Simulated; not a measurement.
# Density of states of In₂Te₃

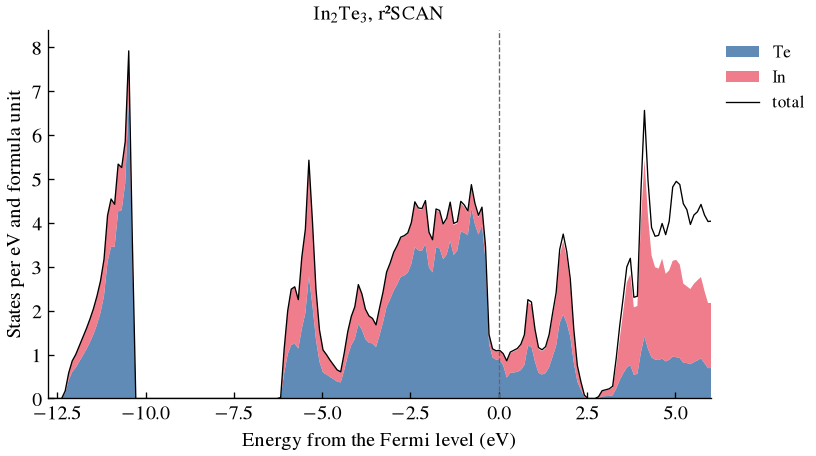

In₂Te₃ (space group R3̄m, No. 166); a = 4.348 Å and c = 29.367 Å. An r²SCAN calculation by the program (a plane-wave cutoff of 500 eV and 10 × 10 × 10 k-points); the density of states was taken on 16 × 16 × 16 k-points. Zero is the Fermi level.

At the Fermi level the density of states is 1.1 states per eV and formula unit, mostly Te 5p (73 %) with In 5s (12 %) and In 5p (11 %). From the Fermi level filled states run without a break down to −6.1 eV; the lowest 1 eV of this range is a mix of In 5s (46 %) and Te 5p (46 %). The tallest filled peak in the plot stands near −10.5 eV and is mainly Te 5s (84 %) with In 5p (11 %).

By the usual oxidation states every shell is full or empty here, so r²SCAN may have closed a gap that the real material has. The run has no spin–orbit coupling, which matters for Te and In. The structure is taken as given: this run doesn't tell whether it is the form that the compound takes at room conditions.

Cost of the run (SCF, fields at the nuclei and DOS, r2SCAN, In2Te3, 5 atoms, k-mesh 10×10×10, cutoff 500 eV, dense mesh 16×16×16): 3.2 min of wall time on 2 threads of Arm Neoverse V1, shared host.
